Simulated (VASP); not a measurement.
# The (0 0 1) face of Li4Ge2B in VASP, part 2 of 2

Aim: model the (0 0 1) face of Li4Ge2B by a slab and find how far its highest filled level lies below the vacuum. The start is a cell from a database of measured crystal structures.

VASP 6.6.1; PBE; plane waves and PAW (Ge, Li, B).

So far. Step 2 (Surface relaxation): The run ended after 34 ionic steps, 1.245 eV below its first step, once the forces on the free atoms met EDIFFG = -0.03.

## Step 3: Vacuum level and density of states

A static run writes the electrostatic potential without exchange and correlation (LVHAR), which is flat in the vacuum and gives the level to count from. The dipole correction cancels the field that unlike faces would set up across the vacuum.

Contents of INCAR:

```
SYSTEM = Li4Ge2B
PREC = Normal
ENCUT = 320
EDIFF = 1E-06
NELM = 120
ISMEAR = 1
SIGMA = 0.2
LREAL = Auto
ALGO = Fast
GGA = PE
NBANDS = 47
LORBIT = 11
LWAVE = .TRUE.
LCHARG = .TRUE.
IDIPOL = 3
LDIPOL = .TRUE.
DIPOL = 0.5 0.5 0.5
LVHAR = .TRUE.
LVACPOTAV = .TRUE.
LELF = .TRUE.
NEDOS = 1500
```

Contents of POSCAR:

```
Li4Ge2B
1.0
    4.4603029841      0.0000000000      0.0000000000
   -2.2301514921      3.8627356929      0.0000000000
    0.0000000000      0.0000000000     26.2828040605
Ge Li B
4 8 2
Direct
    0.3333333300      0.6666666700      0.2853576800
    0.3333333300      0.6666666700      0.3832893600
    0.0000000000      0.0000000000      0.5143260441
    0.0000000000      0.0000000000      0.6119391037
    0.0000000000      0.0000000000      0.3130178600
    0.6666666700      0.3333333300      0.3389703400
    0.0000000000      0.0000000000      0.4242626800
    0.6666666700      0.3333333300      0.4509818800
    0.6666666700      0.3333333300      0.5512761094
    0.3333333300      0.6666666700      0.5794140665
    0.6666666700      0.3333333300      0.6618222446
    0.3333333300      0.6666666700      0.7090779737
    0.3333333300      0.6666666700      0.4823014300
    0.0000000000      0.0000000000      0.6880022576
```

Contents of KPOINTS:

```
Automatic mesh
0
Gamma
5 5 1
0 0 0
```

The projector-augmented-wave data sets are Ge, Li and B (PBE family, release 64).

Run with:

```sh
$ mpirun -np 4 vasp_std
```

The log of the run:

```text
[banner, memory and clock lines left out]
running    4 mpi-ranks, on    1 nodes
 distrk:  each k-point on    4 cores,    1 groups
 distr:  one band on    1 cores,    4 groups

 POSCAR found type information on POSCAR GeLiB
 POSCAR found :  3 types and      14 ions
 LDA part: xc-table for (Slater+PW92), standard interpolation
|                                                                             |
|           W    W    AA    RRRRR   N    N  II  N    N   GGGG   !!!           |
|           W    W   A  A   R    R  NN   N  II  NN   N  G    G  !!!           |
|           W    W  A    A  R    R  N N  N  II  N N  N  G       !!!           |
|           W WW W  AAAAAA  RRRRR   N  N N  II  N  N N  G  GGG   !            |
|           WW  WW  A    A  R   R   N   NN  II  N   NN  G    G                |
|           W    W  A    A  R    R  N    N  II  N    N   GGGG   !!!           |
|                                                                             |
|     The number of bands has been changed from the values supplied in        |
|     The orbitals not found in the WAVECAR file will be initialized with     |
|     random numbers, which is usually adequate. For correlated               |
|     calculations, however, you should redo the groundstate calculation.     |
|     I found NBANDS = 47. Now, NBANDS = 48.                                  |
|                                                                             |

 POSCAR, INCAR and KPOINTS ok, starting setup
 FFT: planning ... GRIDC
 FFT: planning ... GRID_SOFT
 FFT: planning ... GRID
 WAVECAR not read
 entering main loop
       N       E                     dE             d eps       ncg     rms          rms(c)
DAV:   1     0.535271482004E+02    0.53527E+02   -0.64728E+03   480   0.304E+02
DAV:   2    -0.376802615428E+02   -0.91207E+02   -0.84681E+02   616   0.744E+01
DAV:   3    -0.452683962477E+02   -0.75881E+01   -0.73838E+01   592   0.199E+01
DAV:   4    -0.454890167422E+02   -0.22062E+00   -0.22032E+00   624   0.359E+00
DAV:   5    -0.454934983557E+02   -0.44816E-02   -0.44814E-02   608   0.502E-01    0.484E+00
RMM:   6    -0.511769232830E+02   -0.56834E+01   -0.71536E-01   623   0.133E+00    0.714E+00
RMM:   7    -0.447214191941E+02    0.64555E+01   -0.14346E-01   562   0.694E-01    0.313E+00
RMM:   8    -0.441028456938E+02    0.61857E+00   -0.88761E-02   581   0.553E-01    0.144E+00
RMM:   9    -0.439655472280E+02    0.13730E+00   -0.33190E-02   607   0.365E-01    0.959E-01
RMM:  10    -0.439056410412E+02    0.59906E-01   -0.23571E-02   615   0.297E-01    0.374E-01
RMM:  11    -0.438901406853E+02    0.15500E-01   -0.58438E-03   633   0.178E-01    0.197E-01
RMM:  12    -0.438849562669E+02    0.51844E-02   -0.41922E-03   637   0.140E-01    0.122E-01
RMM:  13    -0.438837216260E+02    0.12346E-02   -0.27901E-03   664   0.994E-02    0.576E-02
RMM:  14    -0.438851654069E+02   -0.14438E-02   -0.77557E-04   677   0.549E-02    0.625E-02
RMM:  15    -0.438857012386E+02   -0.53583E-03   -0.19388E-04   667   0.304E-02    0.205E-02
RMM:  16    -0.438860400185E+02   -0.33878E-03   -0.11949E-04   685   0.199E-02    0.163E-02
RMM:  17    -0.438862300009E+02   -0.18998E-03   -0.53468E-05   694   0.119E-02    0.118E-02
RMM:  18    -0.438864400945E+02   -0.21009E-03   -0.30224E-05   678   0.790E-03    0.537E-03
RMM:  19    -0.438868134970E+02   -0.37340E-03   -0.22409E-05   684   0.735E-03    0.483E-03
RMM:  20    -0.438870088668E+02   -0.19537E-03   -0.13210E-05   658   0.485E-03    0.148E-03
RMM:  21    -0.438870899283E+02   -0.81062E-04   -0.55765E-06   642   0.290E-03    0.126E-03
RMM:  22    -0.438871027894E+02   -0.12861E-04   -0.75238E-07   596   0.109E-03    0.110E-03
RMM:  23    -0.438871079114E+02   -0.51220E-05   -0.19983E-07   557   0.686E-04    0.628E-04
RMM:  24    -0.438871099208E+02   -0.20094E-05   -0.66575E-08   517   0.469E-04    0.537E-04
RMM:  25    -0.438871106904E+02   -0.76955E-06   -0.20762E-08   495   0.387E-04
|                                                                             |
|           W    W    AA    RRRRR   N    N  II  N    N   GGGG   !!!           |
|           W    W   A  A   R    R  NN   N  II  NN   N  G    G  !!!           |
|           W    W  A    A  R    R  N N  N  II  N N  N  G       !!!           |
|           W WW W  AAAAAA  RRRRR   N  N N  II  N  N N  G  GGG   !            |
|           WW  WW  A    A  R   R   N   NN  II  N   NN  G    G                |
|           W    W  A    A  R    R  N    N  II  N    N   GGGG   !!!           |
|                                                                             |
|     Did not find any points to average over, which means that no vacuum     |
|     field-free region was found. Please increase the size of  your cell     |
|     in the dimension of the dipole correction to obtain accurate            |
|     workfunction values.                                                    |
|                                                                             |

   1 F= -.43887111E+02 E0= -.43880379E+02  d E =-.201951E-01
 writing wavefunctions
```

Wall time 22 s (4 MPI ranks of Intel Xeon Platinum 8375C at 2.90GHz (Ice Lake), shared host); peak memory 0.59 GiB.

Parts of OUTCAR (step 3):

```text
The static configuration has the point symmetry C_3v.

 Found      5 irreducible k-points:

   k-points           NKPTS =      5   k-points in BZ     NKDIM =      5   number of bands    NBANDS=     48

   NELECT =      30.0000    total number of electrons

 dipolmoment           0.000000      0.000000     -0.072033 electrons x Angstroem

 E-fermi :  -0.7134

 k-point     1 :       0.0000    0.0000    0.0000
  band No.  band energies     occupation
    ...
     10      -2.1594      2.00000
     11      -1.3942      2.00002
     12      -1.3942      2.00002
     13      -0.8046      1.68976
     14      -0.8046      1.68968
     15      -0.4935     -0.06524
     16       0.0371     -0.00000
     17       0.0372     -0.00000
     18       0.6616     -0.00000
     19       1.3518     -0.00000
    ...

 k-point     2 :       0.2000    0.0000    0.0000
  band No.  band energies     occupation
    ...
     10      -2.4899      2.00000
     11      -2.2975      2.00000
     12      -1.8054      2.00000
     13      -1.2858      2.00040
     14      -1.1643      2.00646
     15      -0.4566     -0.06992
     16      -0.1454     -0.00044
     17       0.2712     -0.00000
     18       0.3249     -0.00000
     19       1.1280     -0.00000
    ...

  Total       -4.2095860     -4.2095860     -3.6172741      0.0000000      0.0000000     -0.0000000
  in kB      -14.8942596    -14.8942596    -12.7985555      0.0000000      0.0000000     -0.0000000
  external PRESSURE =     -14.1956915 kB  Pullay stress =       0.0000000 kB

 POSITION                                       TOTAL-FORCE (eV/Angst)
 -----------------------------------------------------------------------------------
     -0.00000      2.57516      7.50000         0.000000     -0.000000      0.725744
     -0.00000      2.57516     10.07392         0.000000     -0.000000      0.346814
      0.00000      0.00000     13.51793        -0.000000      0.000000      0.020582
      0.00000      0.00000     16.08348         0.000000      0.000000      0.028283
      0.00000      0.00000      8.22699         0.000000      0.000000      0.025792
      2.23015      1.28758      8.90909        -0.000000      0.000000      0.009366
      0.00000      0.00000     11.15081         0.000000      0.000000     -0.789246
      2.23015      1.28758     11.85307        -0.000000      0.000000     -0.027130
      2.23015      1.28758     14.48908         0.000000      0.000000      0.019639
     -0.00000      2.57516     15.22863        -0.000000      0.000000      0.023468
      2.23015      1.28758     17.39454        -0.000000     -0.000000     -0.004109
     -0.00000      2.57516     18.63656         0.000000      0.000000     -0.008333
     -0.00000      2.57516     12.67623         0.000000     -0.000000     -0.370300
      0.00000      0.00000     18.08263         0.000000      0.000000     -0.000572
 -----------------------------------------------------------------------------------
    total drift:                                0.000030      0.000022      0.051502

  FREE ENERGIE OF THE ION-ELECTRON SYSTEM (eV)
  ---------------------------------------------------
  free  energy   TOTEN  =       -43.8871106904 eV

  energy  without entropy=      -43.8669156000  energy(sigma->0) =      -43.88037899

 vacuum level on the upper side and lower side of the slab         2.863         3.618

 total charge
# of ion       s       p       d       tot
------------------------------------------
    1        1.236   0.983   0.021   2.239
    2        1.140   1.128   0.028   2.296
    3        1.215   1.041   0.046   2.302
    4        1.149   1.261   0.048   2.458
    5        0.107   0.158   0.000   0.265
    6        0.095   0.165   0.000   0.260
    7        0.110   0.177   0.000   0.287
    8        0.094   0.137   0.000   0.231
    9        0.111   0.152   0.000   0.263
   10        0.100   0.158   0.000   0.259
   11        0.087   0.139   0.000   0.226
   12        0.083   0.088   0.000   0.171
   13        0.776   0.685   0.000   1.461
   14        0.765   0.809   0.000   1.575
--------------------------------------------------
tot          7.068   7.081   0.143  14.291

[... 6 parts as in an earlier step ...]

[... 5 further parts left out ...]
```

Numbers from this step:

| Property | Result |
| --- | --- |
| electronic cycles | 25 |
| Fermi energy | -0.7134 eV |
| DOS at the Fermi level | 6.794 states/eV/cell |
| dipole moment | 0, 0, -0.07203 e·Å |
| vacuum levels | 2.863, 3.618 eV |
| work functions of the upper and lower face | 3.576, 4.331 eV |

The density of states has structure finer than the step of the table below, so its rows give means over 1 eV, whole bins alone (the curve runs from -12.0 to 7.99 eV). Peaks (eV: height): total -1.7: 10.3, 5.3: 13.5, 6.6: 12.0, 7.1: 11.4; Ge s -10.0: 2.23, -9.2: 2.74, -7.1: 2.86, -5.7: 1.69; Ge p -2.4: 1.44, -1.7: 2.30, -1.1: 1.87, -0.6: 1.52; Li p 4.3: 1.49, 5.4: 1.77, 6.4: 1.68, 7.1: 1.39; B s -8.4: 0.391, -7.1: 0.648, -5.6: 1.24, -4.9: 0.888.

Table of density of states by energy, zero at the Fermi level; means over each step; values in states/eV/cell:

```csv
energy (eV),total,Ge s,Ge p,Li p,B s,B p
-11,0.0650,0.0296,3.5e-4,2.5e-4,0.00377,3.4e-4
-10,2.07,1.06,0.0167,0.0268,0.0885,0.0221
-9,2.75,1.33,0.0682,0.0396,0.139,0.0232
-8,1.08,0.444,0.0489,0.0176,0.119,0.0277
-7,2.03,0.787,0.109,0.0329,0.185,0.0182
-6,1.89,0.445,0.180,0.0309,0.315,0.0170
-5,1.57,0.170,0.261,0.0418,0.261,0.0341
-4,1.15,0.108,0.155,0.0331,0.107,0.0593
-3,4.54,0.122,0.883,0.202,0.0630,0.253
-2,6.56,0.130,1.43,0.351,0.125,0.554
-1,4.12,0.0593,0.930,0.263,0.0616,0.283
0,4.25,0.126,0.698,0.274,0.135,0.390
1,5.44,0.195,0.879,0.372,0.0359,0.761
2,4.62,0.131,0.727,0.320,0.0806,0.427
3,3.96,0.121,0.329,0.450,0.0288,0.260
4,8.52,0.205,0.770,0.953,0.102,0.381
5,8.77,0.134,0.570,0.934,0.111,0.447
6,8.82,0.114,0.601,1.11,0.0679,0.443
7,9.89,0.108,0.834,1.06,0.0471,0.337
```

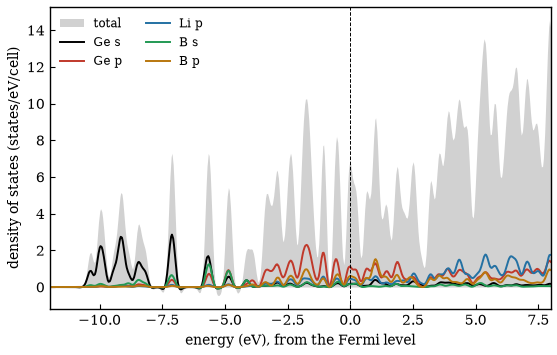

Density of states, plotted against energy.

The planar average of the electrostatic potential oscillates, so the rows of the table below give means over windows of 2.5 Å about each position, cut where the curve ends. Its maxima inside the range that stand out by 2 % of the span (Å: eV): 2.4: 4.33, 9.1: -1.49, 10.1: -2.95, 11.2: -1.90, 13.6: -3.76, 14.6: -2.51, 17.1: -0.376, 18.1: -2.57. Its minima: 8.0: -4.83, 9.7: -3.18, 10.5: -3.54, 13.0: -5.35, 14.0: -4.32, 15.7: -4.65, 17.9: -2.78, 18.3: -2.84.

Zero at the Fermi level. The planar average of the electrostatic potential by height; means over each step:

```csv
height (Å),planar average of the electrostatic potential (eV)
0.0,4.28
2.5,4.33
5.0,4.20
7.5,-1.81
10.0,-2.60
12.5,-3.23
15.0,-3.51
17.5,-1.99
20.0,2.74
22.5,3.57
25.0,3.59
```

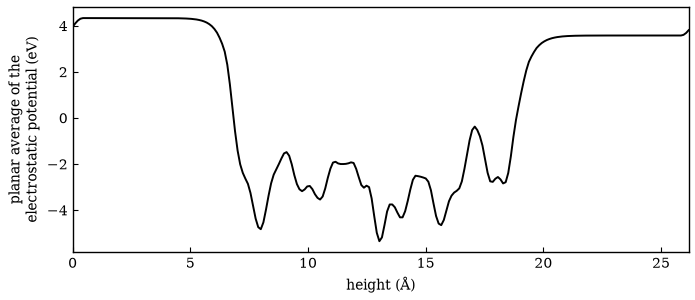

Planar average of the electrostatic potential, plotted against height.

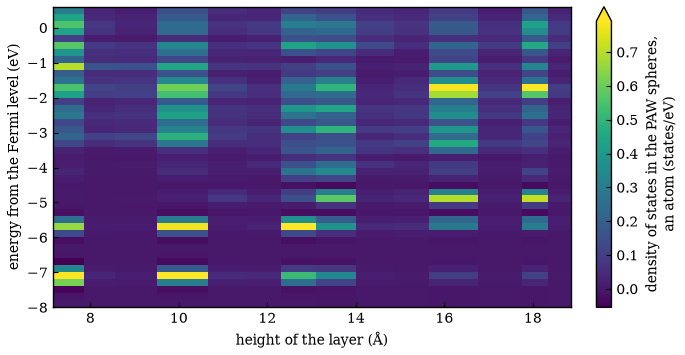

Density of states in the PAW spheres, an atom over height of the layer and energy from the Fermi level.

Force by atom:

```csv
atom,x (eV/Å),y (eV/Å),z (eV/Å),size
Ge1,0.000,0.000,0.726,0.726
Ge2,0.000,0.000,0.347,0.347
Ge3,0.000,0.000,0.021,0.021
Ge4,0.000,0.000,0.028,0.028
Li5,0.000,0.000,0.026,0.026
Li6,0.000,0.000,0.009,0.009
Li7,0.000,0.000,-0.789,0.789
Li8,0.000,0.000,-0.027,0.027
Li9,0.000,0.000,0.020,0.020
Li10,0.000,0.000,0.023,0.023
Li11,0.000,0.000,-0.004,0.004
Li12,0.000,0.000,-0.008,0.008
B13,0.000,0.000,-0.370,0.370
B14,0.000,0.000,-0.001,0.001
```

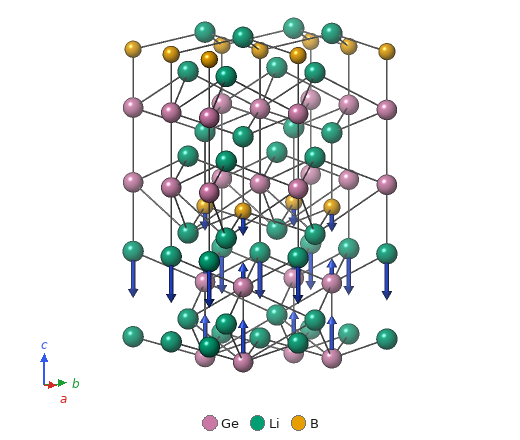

Force as arrows, the longest 0.789 eV/Å. Bonds to atoms that aren't drawn are left out. 2×2×1 cells are drawn. Some periodic images of atoms are drawn too.

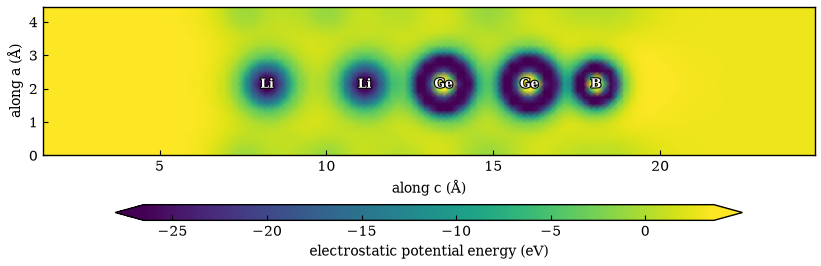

Electrostatic potential energy in the ca plane at fractional y = 0.000, with atoms of Ge and Li and B within 0.2 Å of it. With pseudopotentials it is smooth inside the atoms' cores, unlike the true potential. The map starts off the cell's origin, so that atoms lie inside it. The far vacuum is left out of the map.

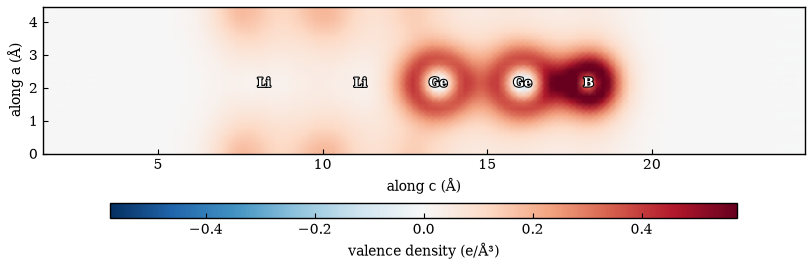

Valence density in the ca plane at fractional y = 0.000, with atoms of Ge and Li and B within 0.2 Å of it. It is the smooth field of the valence electrons, not physical close to the nuclei. The map starts off the cell's origin, so that atoms lie inside it. The far vacuum is left out of the map.

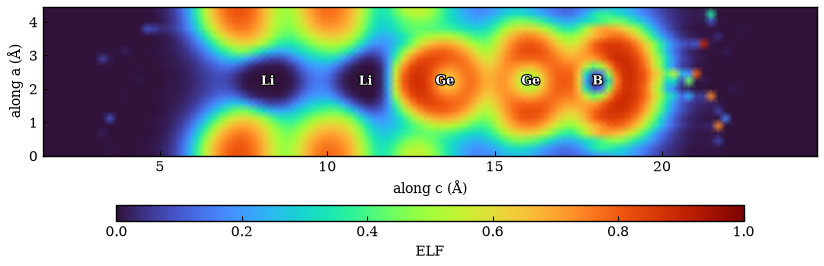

ELF in the ca plane at fractional y = 0.000, with atoms of Ge and Li and B within 0.2 Å of it. It is the smooth field of the valence electrons, not physical close to the nuclei. The map starts off the cell's origin, so that atoms lie inside it. The far vacuum is left out of the map.

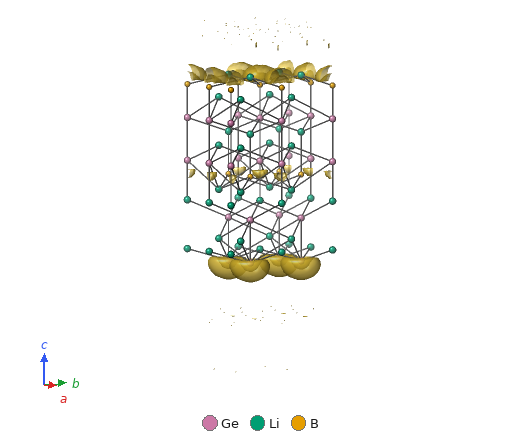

Surface of ELF = 0.85. 2×2×1 cells are drawn. Bonds to atoms that aren't drawn are left out.

The map of layer states is cut here 0.5 eV above the Fermi level, so it leaves out the states above that.

The vacuum level lies 3.58 eV above the Fermi level at the upper face; the two faces differ by 0.75 eV, the step that the slab's dipole of -0.072 e·Å makes.

VASP counts the dipole in electrons times Å, so a positive number points the physical dipole along −c.

The program found no field-free point at its default tolerance, but its printed level agrees with the flat part of the planar average.

On this mesh the fine structure of the density of states is sampling noise, and high empty states may be cut by the number of bands.

## Step 4: Tunnelling image, filled states within 1 eV

A partial density over this window, at constant height above the top atom, is the Tersoff-Hamann picture of a tunnelling image.

Contents of INCAR:

```
SYSTEM = Li4Ge2B
PREC = Normal
ENCUT = 320
EDIFF = 1E-05
NELM = 120
ISMEAR = 1
SIGMA = 0.2
LREAL = Auto
ALGO = Fast
GGA = PE
NBANDS = 48
LWAVE = .FALSE.
LCHARG = .FALSE.
ISTART = 1
LPARD = .TRUE.
NBMOD = -3
EINT = -1 0
LSEPB = .FALSE.
LSEPK = .FALSE.
```

POSCAR is that of step 3.

KPOINTS is that of step 3.

The WAVECAR or CHGCAR of an earlier step is read.

Run with:

```sh
$ mpirun -np 4 vasp_std
```

The log of the run:

```text
[banner, memory and clock lines left out]
running    4 mpi-ranks, on    1 nodes
 distrk:  each k-point on    4 cores,    1 groups
 distr:  one band on    1 cores,    4 groups

 POSCAR found type information on POSCAR GeLiB
 POSCAR found :  3 types and      14 ions
 LDA part: xc-table for (Slater+PW92), standard interpolation
 found WAVECAR, reading the header
 POSCAR, INCAR and KPOINTS ok, starting setup
 FFT: planning ... GRIDC
 FFT: planning ... GRID_SOFT
 FFT: planning ... GRID
 reading WAVECAR
 the WAVECAR file was read successfully
Calculating partial charge density.
NDMOD =  -3
Energy range w.r.t. Fermi energy from INCAR:   -1.000   0.000
Efermi =   -0.713
No KPOINTS given: use all of them.

*****************************************************
* Parameters from pardens
*****************************************************

NBMOD is set to  -3
Selected energy range (EINT)   -1.7134  -0.7134
Selected all k-points to calculate charge density.
k-point no.    1; bands inside the range    4
  11  12  13  14
k-point no.    2; bands inside the range    2
  13  14
k-point no.    3; bands inside the range    2
  15  16
k-point no.    4; bands inside the range    2
  14  15
k-point no.    5; bands inside the range    2
  15  16
Finished calculating partial charge density.
VASP will stop now.
```

Elapsed: 3.2 s, on 4 MPI ranks.

OUTCAR, selected parts (step 4):

```text
The static configuration has the point symmetry C_3v.

 Found      5 irreducible k-points:

   NELECT =      30.0000    total number of electrons

[... 8 parts as in an earlier step ...]
```

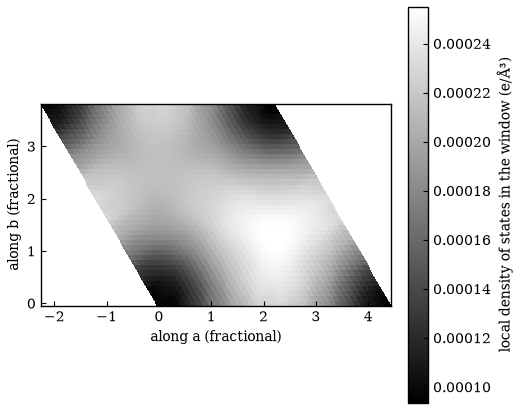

Local density of states in the window along a and b. Constant height, 2.5 Å above the top atom.

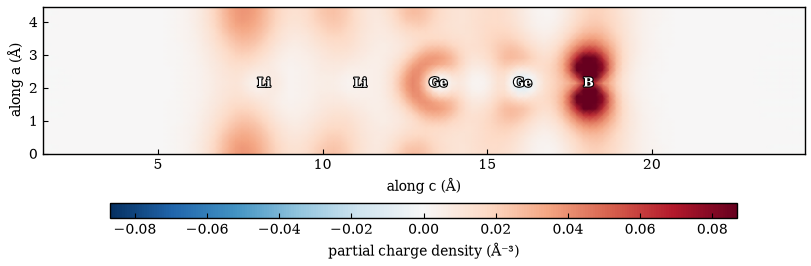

Partial charge density in the ca plane at fractional y = 0.000, with atoms of Ge and Li and B within 0.2 Å of it. It is the smooth field of the valence electrons, not physical close to the nuclei. The map starts off the cell's origin, so that atoms lie inside it. The far vacuum is left out of the map.

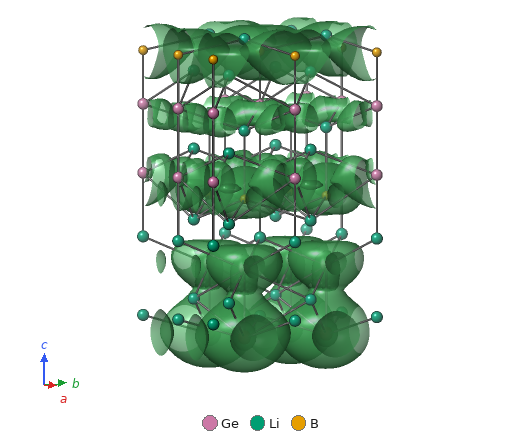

Surfaces of partial charge density = ±0.021 Å⁻³, which hold about 50 % of the integral of its size. The two colours are the two signs. 2×2×1 cells are drawn. Bonds to atoms that aren't drawn are left out.

Shared out to the nearest atoms, the partial charge density (by size) has 38 % on Li; its largest share on one atom is 16 % (Ge1), and it takes 10 of the 14 atoms to pass 80 %.

Between its 5th and 95th percentile the partial density varies by a factor of 2.2, which sets the contrast of the image.

## Step 5: Derived quantities

This step: slab, PBE; plane waves and PAW (VASP 6.6.1).

Derived from the runs above.

## Step 6: Summary of results

| Property | Result |
| --- | --- |
| work function of the clean slab | 3.58 eV |

In words: The work function is 3.58 eV at the upper face and 4.33 eV at the lower, which was held as cut. The atom that ends on top (Li) moved outwards by 0.68 Å. The cell in the plane was kept as given and was not relaxed here.

[Lines on the potential files, build, host, timing and source positions are cut from VASP's logs without a mark.]

[Logs are printed without paths, hosts, clocks, repeated set-up lines and the standing remarks that a program may print on its own settings, such as how far it seeks lower states.]

[Hosts, paths, dates, database ids (printed as entryN), source tags and the programs' standing remarks are cut or masked in the printed files.]

[Runs that stopped without an error message from VASP are left out.]

[In band tables of VASP the shares of atoms and orbitals are scaled to a sum of 1 inside the atoms' spheres.]
